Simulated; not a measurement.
# AlCo (Pm-3m) under uniaxial strain along [001], part 2 of 2

Aim: how do the optical modes of AlCo (Pm-3m) shift and split under this strain?

DFT LDA, scalar-relativistic, plane waves, PAW; PAW set soft_1.

So far. Step 3 (Tight relaxation): The forces vanish by symmetry and the pressure is 0.000 GPa, within the tolerances set. The cell now holds 10.90 Å³/atom.

## Step 4: Zone-centre response at rest

The force constants come from the linear response of the density to a displacement.

The modes at rest are the reference of the series.

Input file input.yaml:

```yaml
crystal:
  lattice:
    - [2.7933342113, 0.0, 0.0]
    - [0.0, 2.7933342113, 0.0]
    - [0.0, 0.0, 2.7933342113]
  atoms:
    - { symbol: Al, position: [0.0, 0.0, 0.0] }
    - { symbol: Co, position: [0.5, 0.5, 0.5] }
kpoints:
  mp_grid: { grid: [16, 16, 16] }
hamiltonian:
  xc: lda
  pseudopotentials: { kind: paw, paw: { folder: soft_1 }, xc_functional: pbe }
scf:
  occupations: { method: methfessel_paxton, width: 0.2 }
output:
  eigenvalues: true
phonons:
  method: dfpt
```

Run with:

```
> dft run input.yaml --threads 4 --pin off --max-ram 10240MiB --backend cpu --events-out ev --progress --plain --runs-dir out
```

Numbers of over 12 decimals in the logs are rounded to 6 here.

Log:

```text
[...]
Crystal: 2 atoms, lattice volume = 21.796 Å³
Basis set: ecut = 420 eV, 437 PW (Γ), exchange–correlation on 40×40×40 points (8 copies of the dense FFT grid, shifted against one another)
Bands: 14, of which v1, the nominal top of the filled ones, is band 10 counted from 1 (9 counted from 0)
Symmetry: 48 space group operations
k-points: 405 of 4096 (irreducible under 8 space group operations, time reversal used)
[...]
SCF iter   1: F=—  HF=-5577.249394 eV  |F-HF|=—  |Δ(HF+E_count)|=         —  Δρ=6.98e-2  dr2=9.39e-1  ethr=3.10e-3  ⟨swp⟩=4.1  Hψ=25925  notcnv=0
[...]
SCF iter   8: F=-5577.001083 eV  HF=-5577.001083 eV  |F-HF|=2.73e-12  |Δ(HF+E_count)|=  8.46e-11  S|Δr|=    0.00e0  Δρ=1.04e-7  dr2=1.07e-12  ethr=1.00e-12  ⟨swp⟩=5.9  Hψ=25769  notcnv=0
SCF 1 converged in 8 iterations: F = -5577.001083 eV  dr2 = 1.07e-12
[...]
DFPT response loops at Γ: preconditioner auto → Kerker (q_TF=auto, 2.689 Å⁻¹) (partly filled bands, converged f_vac=0.000); β = 1.00, the filter's whole step (`scf.mixing.beta` (0.50) is not read by the response loops under this deck's `scf.mixing.preconditioner`; to damp them name `kerker` or `kerker_dos`, under which they read `scf.mixing.beta`, and type it under 1.00, their step now; both keys bind the ground state too); Broyden in place of MSR1
SCF converged after 8 iterations
[...]
Free energy (F): -5577.001083 eV
[...]
Internal energy: -5577.002897 eV  (E = F + TS)
E sigma→0 (E₀):  -5577.001537 eV
Entropy (-TS):   0.001814 eV (0.907 meV/atom)
Fermi energy:    15.207320 eV
[...]
--- Band table (eV; the first three rows and the last of 405) ---
  k-point 0: bands = [... 6 lower, 11.9135, 14.3175, 14.3175, 14.3175, 21.4273, 21.4273, 21.4273, 24.2205]
  k-point 1: bands = [... 6 lower, 11.9358, 14.2732, 14.2732, 14.3223, 20.6645, 21.5355, 21.5355, 24.2050]
  k-point 2: bands = [... 6 lower, 12.0001, 14.1518, 14.1518, 14.3360, 19.3056, 21.8494, 21.8494, 24.1589]
  k-point 404: bands = [... 6 lower, 10.9884, 14.9497, 14.9497, 17.5848, 17.5848, 17.5848, 19.7739, 20.9398]
--- Phonons (Γ-DFPT): 2 representative perturbations + reference, on 405 of 4096 k-points (Σ response iterations 6) ---
  k mesh reduced under 8 symmetry operations, with k and −k counted as one. Each operation leaves every solved perturbation unchanged. A smaller set is not used because it would not reduce the number of displacements times k-points to solve
  ASR residual: 6.709e-6 → 0.000e0 eV/Å²; symmetrization residual: 9.309e-7 eV/Å²
  ASR residual per site (eV/Å²): 5.91e-6 6.71e-6
  Γ frequencies (cm⁻¹): 0.00 0.00 0.00 345.87 345.87 345.87
  non-analytic LO–TO correction: not included (Born effective charges unavailable; polar crystals: no LO–TO splitting at Γ)
```

It took 6.8 s on 4 threads of Arm Neoverse V2, shared host; peak memory 0.64 GiB; 24 s of CPU time.

Numbers from this step:

| Property | Result |
| --- | --- |
| sum-rule residual before enforcement | 6.71e-6 eV/Å² |
| point group | m-3m |
| highest optical mode at the zone centre (no LO-TO term) | 345.9 cm⁻¹ |
| lowest optical zone-centre mode | 345.9 cm⁻¹ |

Patterns of degenerate modes are one choice out of their space. Modes at Γ, with each element's share of the kinetic energy:

```tsv
mode	frequency (cm⁻¹)	symmetry	Al %	Co %
1	0.0	acoustic	31	69
2	0.0	acoustic	31	69
3	0.0	acoustic	31	69
4	345.9	T1u	69	31
5	345.9	T1u	69	31
6	345.9	T1u	69	31
```

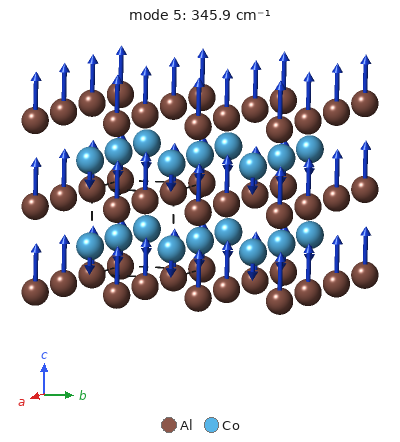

Displacement patterns of mode 5 at Γ; arrows are exaggerated. 3×3×2 cells are drawn. Some periodic images of atoms are drawn too.

Before it was imposed, the acoustic sum rule was missed by 6.7e-6 eV/Å². Small misses are needed for a sound result but don't prove that mesh and cutoff are converged. The lowest optical mode is real, 346 cm⁻¹.

## Step 5: Relaxation of a member: uniaxial strain of +4 % along [001]

The cell takes a uniaxial strain of +4 % along [001]. The strained length and the angles are held, while the rest of the cell and the atoms relax.

input.yaml, the sections that differ from step 4:

```yaml
crystal:
  lattice:
    - [2.7663514205, 0.0, 0.0]
    - [0.0, 2.7663514205, 0.0]
    - [0.0, 0.0, 2.9050675797]
  atoms:
    - { symbol: Al, position: [0.0, 0.0, 0.0] }
    - { symbol: Co, position: [0.5, 0.5, 0.5] }
output:
  forces: true
  stress: true
  eigenvalues: true
relax:
  adjacent_minimum: "off"
  f_tol: 0.001
  max_steps: 60
  cell: { stress_tol: 0.01, fix: [c, angles] }
# kpoints, hamiltonian, scf: as in step 4
# phonons: removed
```

Log:

```text
[...]
Crystal: 2 atoms, lattice volume = 22.232 Å³
Basis set: ecut = 420 eV, 453 PW (Γ)
Bands: 14, of which v1, the nominal top of the filled ones, is band 10 counted from 1 (9 counted from 0)
Symmetry: 16 space group operations
[...]
k-points: 405 of 4096
[...]
k-point 404: bands = [... 6 lower, 10.8263, 14.6286, 14.8225, 17.2262, 17.4205, 17.4205, 19.4109, 20.4158]
--- Relaxed structure (3 steps of the walk, 3 accepted, 1 SCFs on fresh bases) ---
[...]
cell:  # Å, volume = 22.0909 Å³
    - [2.757586, 0, 0]
    - [0, 2.757586, 0]
    - [0, 0, 2.9050675797]
  atoms:
    - { symbol: Al, position: [0, 0, 0] }
    - { symbol: Co, position: [0.5, 0.5, 0.5] }
[key lines of the parts left out:]
SCF converged after 5 iterations
Free energy (F): -5576.981297 eV
Fermi energy:    14.869945 eV
P = ⅓ Tr σ = -2.2974 GPa (-22.974 kbar)
```

Wall time 5.9 s (4 threads); peak memory 0.42 GiB.

Step by step:

```tsv
step	energy less that of the first step (eV)	largest force component (eV/Å)	pressure (GPa)	volume (Å³)
1	0.0000	0.0000	-3.57	22.23
2	-0.0005	0.0000	-2.86	22.15
3	-0.0007	0.0000	-2.29	22.09
4*	-0.0006	0.0000	-2.30	22.09
```

Relaxation steps marked * repeat the geometry before them on a plane-wave basis chosen anew for their cell, so energy and pressure can jump there.

The run keeps the 16 symmetry operations that it works with, so distortions that break them were not tested.

```tsv
conventional cell, symmetrised	before	after	change
a (Å)	2.766	2.758	-0.3 %
b (Å)	2.766	2.758	-0.3 %
c (Å)	2.905	2.905	-0.0 %
volume (Å³/atom)	11.12	11.05	-0.6 %
```

Final coordinates:

```cif
data_structure
_symmetry_space_group_name_H-M 'P 1'
_symmetry_Int_Tables_number 1
_cell_length_a 2.7576
_cell_length_b 2.7576
_cell_length_c 2.9051
_cell_angle_alpha 90.000
_cell_angle_beta 90.000
_cell_angle_gamma 90.000
_cell_volume 22.09
loop_
_atom_site_label
_atom_site_type_symbol
_atom_site_fract_x
_atom_site_fract_y
_atom_site_fract_z
_atom_site_occupancy
Al1 Al 0.00000 0.00000 0.00000 1
Co2 Co 0.50000 0.50000 0.50000 1
```

Numbers from this step:

```
pressure        : -2.297 GPa
volume per atom : 11.05 Å³
```

The forces vanish by symmetry.

The cell shrank by 0.6 % in volume.

## Step 6: Zone-centre modes of the member: uniaxial strain of +4 % along [001]

The zone-centre modes follow for uniaxial strain of +4 % along [001].

input.yaml, the sections that differ from step 5:

```yaml
crystal:
  lattice:
    - [2.7575858637, 0.0, 0.0]
    - [0.0, 2.7575858637, 0.0]
    - [0.0, 0.0, 2.9050675797]
  atoms:
    - { symbol: Al, position: [0.0, 0.0, 0.0] }
    - { symbol: Co, position: [0.5, 0.5, 0.5] }
output:
  eigenvalues: true
phonons:
  method: dfpt
# kpoints, hamiltonian, scf: as in step 5
# relax: removed
```

Log:

```text
zone centre: on kpoints.mp_grid the ground state, and the responses unless they are solved on pairs of k-points, stand on 729 of the mesh's 4096 k-points, reduced under 8 symmetry operations, with k and −k counted as one. Each operation leaves every solved displacement unchanged or reverses it
[...]
Crystal: 2 atoms, lattice volume = 22.091 Å³
Basis set: ecut = 420 eV, 453 PW (Γ), exchange–correlation on 40×40×40 points (8 copies of the dense FFT grid, shifted against one another)
Bands: 14, of which v1, the nominal top of the filled ones, is band 10 counted from 1 (9 counted from 0)
Symmetry: 16 space group operations
k-points: 729 of 4096 (irreducible under 8 space group operations)
[...]
SCF iter   1: F=—  HF=-5577.239271 eV  |F-HF|=—  |Δ(HF+E_count)|=         —  Δρ=7.27e-2  dr2=1.05e0  ethr=3.10e-3  ⟨swp⟩=4.1  Hψ=46524  notcnv=0
[...]
SCF iter   9: F=-5576.981297 eV  HF=-5576.981297 eV  |F-HF|=2.73e-12  |Δ(HF+E_count)|=  2.46e-11  S|Δr|=    0.00e0  Δρ=4.38e-8  dr2=1.78e-13  ethr=1.00e-12  ⟨swp⟩=5.2  Hψ=42815  notcnv=0
SCF 1 converged in 9 iterations: F = -5576.981297 eV  dr2 = 1.78e-13
[...]
SCF converged after 9 iterations
[...]
Free energy (F): -5576.981297 eV
[...]
Internal energy: -5576.980042 eV  (E = F + TS)
E sigma→0 (E₀):  -5576.980983 eV
Entropy (-TS):   -0.001255 eV (-0.627 meV/atom)
Fermi energy:    14.869944 eV
[...]
--- Band table (eV; the first three rows and the last of 729) ---
  k-point 0: bands = [... 6 lower, 11.7828, 14.0454, 14.0454, 14.2429, 19.8576, 21.7724, 21.7724, 23.6549]
  k-point 1: bands = [... 6 lower, 11.8012, 14.0113, 14.0113, 14.2464, 19.2769, 21.8699, 21.8699, 24.0639]
  k-point 2: bands = [... 6 lower, 11.8543, 13.9168, 13.9168, 14.2562, 18.1295, 22.1546, 22.1546, 24.0048]
  k-point 728: bands = [... 6 lower, 10.8263, 14.6286, 14.8225, 17.2262, 17.4205, 17.4205, 19.4109, 20.4158]
[...]
ASR residual: 2.407e-5 → 0.000e0 eV/Å²; symmetrization residual: 1.679e-6 eV/Å²
  ASR residual per site (eV/Å²): 1.05e-5 2.41e-5
  Γ frequencies (cm⁻¹): 0.00 0.00 0.00 334.45 334.45 338.79
[...]
```

It took 18 s on 4 threads; peak memory 0.93 GiB; 66 s of CPU time.

Numbers from this step:

```yaml
sum_rule_residual_before_enforcement: 2.41e-5 eV/Å²
point_group: 4/mmm
highest_optical_mode_at_the_zone_centre_no_lo_to_term: 338.8 cm⁻¹
lowest_optical_zone_centre_mode: 334.4 cm⁻¹
```

Patterns of degenerate modes are one choice out of their space. The modes at Γ (shares of kinetic energy by element, %):

```tsv
mode	frequency (cm⁻¹)	symmetry	Al %	Co %
1	0.0	acoustic	31	69
2	0.0	acoustic	31	69
3	0.0	acoustic	31	69
4	334.4	Eu	69	31
5	334.4	Eu	69	31
6	338.8	A2u	69	31
```

The lowest optical mode is real, 334 cm⁻¹, and the highest lies at 338.8 cm⁻¹.

Between step 4 and this run (strain 4 %) the value for the highest optical mode at the zone centre (no LO-TO term) moves from 346 cm⁻¹ to 339 cm⁻¹ (-2 %).

## Step 7: Relaxation of a member: uniaxial strain of -4 % along [001]

The cell takes a uniaxial strain of -4 % along [001]. The strained length and the angles are held, while the rest of the cell and the atoms relax.

input.yaml, the sections that differ from step 6:

```yaml
crystal:
  lattice:
    - [2.8179449259, 0.0, 0.0]
    - [0.0, 2.8179449259, 0.0]
    - [0.0, 0.0, 2.6816008429]
  atoms:
    - { symbol: Al, position: [0.0, 0.0, 0.0] }
    - { symbol: Co, position: [0.5, 0.5, 0.5] }
output:
  forces: true
  stress: true
  eigenvalues: true
relax:
  adjacent_minimum: "off"
  f_tol: 0.001
  max_steps: 60
  cell: { stress_tol: 0.01, fix: [c, angles] }
# kpoints, hamiltonian, scf: as in step 6
# phonons: removed
```

Log:

```text
[...]
Crystal: 2 atoms, lattice volume = 21.294 Å³
Basis set: ecut = 420 eV, 421 PW (Γ)
Bands: 14, of which v1, the nominal top of the filled ones, is band 10 counted from 1 (9 counted from 0)
Symmetry: 16 space group operations
[...]
k-points: 405 of 4096
[...]
k-point 404: bands = [... 6 lower, 11.2340, 15.1661, 15.3871, 17.8450, 17.8450, 18.0693, 20.2751, 20.9320]
--- Relaxed structure (4 steps of the walk, 4 accepted, 2 SCFs on fresh bases) ---
[...]
cell:  # Å, volume = 21.4198 Å³
    - [2.826250, 0, 0.0]
    - [0, 2.826250, 0.0]
    - [0.0, 0.0, 2.6816008429]
  atoms:
    - { symbol: Al, position: [0.0, 0.0, 0.0] }
    - { symbol: Co, position: [0.5, 0.5, 0.5] }
[key lines of the parts left out:]
SCF converged after 4 iterations
Free energy (F): -5576.968255 eV
Fermi energy:    15.472539 eV
P = ⅓ Tr σ = 4.2506 GPa (42.506 kbar)
```

It took 8.5 s on 4 threads; peak memory 0.42 GiB; 31 s of CPU time.

The steps of the relaxation:

```tsv
step	energy less that of the first step (eV)	largest force component (eV/Å)	pressure (GPa)	volume (Å³)
1	0.0000	0.0000	5.54	21.29
2	-0.0004	0.0000	4.87	21.36
3	-0.0005	0.0000	4.26	21.42
4*	-0.0006	0.0000	4.26	21.42
5	-0.0006	0.0000	4.25	21.42
6*	-0.0006	0.0000	4.25	21.42
```

Relaxation steps marked * repeat the geometry before them on a plane-wave basis chosen anew for their cell, so energy and pressure can jump there.

Forces are held to the 16 operations that the run works with; a distortion that breaks them can't arise in this run.

```tsv
conventional cell, symmetrised	before	after	change
a (Å)	2.818	2.826	+0.3 %
b (Å)	2.818	2.826	+0.3 %
c (Å)	2.682	2.682	+0.0 %
volume (Å³/atom)	10.65	10.71	+0.6 %
```

The relaxed structure:

```cif
data_structure
_symmetry_space_group_name_H-M 'P 1'
_symmetry_Int_Tables_number 1
_cell_length_a 2.8263
_cell_length_b 2.8263
_cell_length_c 2.6816
_cell_angle_alpha 90.000
_cell_angle_beta 90.000
_cell_angle_gamma 90.000
_cell_volume 21.42
loop_
_atom_site_label
_atom_site_type_symbol
_atom_site_fract_x
_atom_site_fract_y
_atom_site_fract_z
_atom_site_occupancy
Al1 Al 0.00000 0.00000 0.00000 1
Co2 Co 0.50000 0.50000 0.50000 1
```

Numbers from this step:

```
pressure        : 4.251 GPa
volume per atom : 10.71 Å³
```

The forces vanish by symmetry.

## Step 8: Modes of this member: uniaxial strain of -4 % along [001]

The zone-centre modes follow for uniaxial strain of -4 % along [001].

input.yaml, the sections that differ from step 7:

```yaml
crystal:
  lattice:
    - [2.8262503361, 0.0, 0.0]
    - [0.0, 2.8262503361, 0.0]
    - [0.0, 0.0, 2.6816008429]
  atoms:
    - { symbol: Al, position: [0.0, 0.0, 0.0] }
    - { symbol: Co, position: [0.5, 0.5, 0.5] }
output:
  eigenvalues: true
phonons:
  method: dfpt
# kpoints, hamiltonian, scf: as in step 7
# relax: removed
```

Log:

```text
[...]
Crystal: 2 atoms, lattice volume = 21.420 Å³
Basis set: ecut = 420 eV, 421 PW (Γ), exchange–correlation on 40×40×36 points (8 copies of the dense FFT grid, shifted against one another)
Bands: 14, of which v1, the nominal top of the filled ones, is band 10 counted from 1 (9 counted from 0)
Symmetry: 16 space group operations
k-points: 729 of 4096 (irreducible under 8 space group operations)
[...]
k-point 2: bands = [... 6 lower, 12.2185, 14.4914, 14.4995, 14.4995, 20.5955, 21.6446, 21.6446, 24.3899]
  k-point 728: bands = [... 6 lower, 11.2340, 15.1661, 15.3871, 17.8450, 17.8450, 18.0693, 20.2751, 20.9320]
[...]
ASR residual: 6.225e-5 → 0.000e0 eV/Å²; symmetrization residual: 7.462e-7 eV/Å²
  ASR residual per site (eV/Å²): 3.24e-6 6.22e-5
  Γ frequencies (cm⁻¹): 0.00 0.00 0.00 354.08 356.02 356.02
[...]
[key lines of the parts left out:]
SCF converged after 9 iterations
Free energy (F): -5576.968256 eV
Fermi energy:    15.472539 eV
```

Wall time 18 s (4 threads); peak memory 0.91 GiB; 64 s of CPU time.

This step gave:

```yaml
sum_rule_residual_before_enforcement: 6.22e-5 eV/Å²
highest_optical_mode_at_the_zone_centre_no_lo_to_term: 356.0 cm⁻¹
lowest_optical_zone_centre_mode: 354.1 cm⁻¹
```

Patterns of degenerate modes are one choice out of their space. The modes at Γ (shares of kinetic energy by element, %):

```tsv
mode	frequency (cm⁻¹)	symmetry	Al %	Co %
1	0.0	acoustic	31	69
2	0.0	acoustic	31	69
3	0.0	acoustic	31	69
4	354.1	A2u	69	31
5	356.0	Eu	69	31
6	356.0	Eu	69	31
```

The lowest optical mode is real, 354 cm⁻¹, and the highest lies at 356.0 cm⁻¹.

Between step 4 and this run (strain -4 %) the value for the highest optical mode at the zone centre (no LO-TO term) moves from 346 cm⁻¹ to 356 cm⁻¹ (+3 %).

## Step 9: All members side by side

The members are set side by side, also those not shown above.

Stress is positive in compression; energies are extrapolated to zero smearing, and E0 is that at rest; the edges not held and the atoms are relaxed in each cell; all runs use 16×16×16 k points and Methfessel-Paxton smearing of 0.2 eV. State of the crystal along the series:

```tsv
strain (%)	stress along the axis (GPa)	free strain along [100] (%)	free strain along [010] (%)	E - E0 (meV/atom)
-4	12.75	1.178	1.178	16.78
-3	9.121	0.881	0.881	9.127
-2	5.745	0.5896	0.5896	3.91
-1	2.645	0.2995	0.2995	0.9284
0	3.10e-4	0	0	0
1	-2.067	-0.3204	-0.3204	0.7882
2	-3.803	-0.6451	-0.6451	2.905
3	-5.396	-0.966	-0.966	6.117
4	-6.903	-1.28	-1.28	10.28
```

Optical modes are counted from below at rest and tracked from member to member by their patterns, and modes that stay within 0.3 cm⁻¹ of each other stand once; labels, where given, are those at rest; the edges not held and the atoms are relaxed in each cell; all runs use 16×16×16 k points and Methfessel-Paxton smearing of 0.2 eV. Optical modes along the series:

```tsv
strain (%)	optical mode 1 T1u, doublet (cm⁻¹)	optical mode 2 T1u, singlet (cm⁻¹)
-4	356	354.1
-3	353.6	352.2
-2	351.1	350.1
-1	348.5	347.9
0	345.9	345.9
1	343.2	344.2
2	340.4	342.5
3	337.5	340.8
4	334.4	338.8
```

Value and slope at zero strain of a cubic (a lower polynomial where under five rows exist) through the rows within 2 % of rest. Slopes at rest:

```tsv
mode	frequency (cm⁻¹)	shift per percent of strain (cm⁻¹)	shift per GPa of compressive stress (cm⁻¹)
optical mode 1 T1u, doublet	345.9	-2.64	1.13
optical mode 2 T1u, singlet	345.9	-1.86	0.79
```

## Step 10: What came out

```yaml
members: 9
highest_optical_mode_at_the_zone_centre_no_lo_to_term_at_rest: 345.9 cm⁻¹
young_s_modulus_along_001: 235 GPa
optical_mode_1_t1u_doublet_shift_per_percent: -2.64 cm⁻¹
optical_mode_2_t1u_singlet_shift_per_percent: -1.86 cm⁻¹
```

**Reading.** The stress changes by 2.35 GPa for each percent, a Young’s modulus of 235 GPa along [001]. For each percent the free edge responds with -0.31 %. The strain lowers the symmetry: the level at 345.9 cm⁻¹ splits, into 356.0 and 354.1 cm⁻¹ at -4 %. The fastest shift in the table of slopes is -2.6 cm⁻¹ for each percent (optical mode 1 T1u, doublet), or 1.1 cm⁻¹ for each GPa of compressive stress. For small strain, the measured shift of a line that Raman or infrared light can see, divided by its slope, estimates the stress, if the state of stress is of this kind. These are harmonic frequencies at zero temperature: anharmonic shifts, linewidths and thermal expansion are left out. With no gap, or one that is small against the smearing, the frequencies hang on the k mesh and the smearing, most of all near Kohn anomalies. The runs are without spin polarisation, although Co often carries a moment. The PAW files were made for PBE; the program adapts parts of them to the functional of the run, but their partial waves stay those of PBE, an approximation that was not tested in this session. Only the zone centre was solved, so an instability at another wavevector cannot show here.

[Logs are printed without paths, hosts, clocks, repeated set-up lines and the standing remarks that a program may print on its own settings, such as how far it seeks lower states.]

[Hosts, paths, dates, database ids (printed as entryN), source tags and the programs' standing remarks are cut or masked in the printed files.]
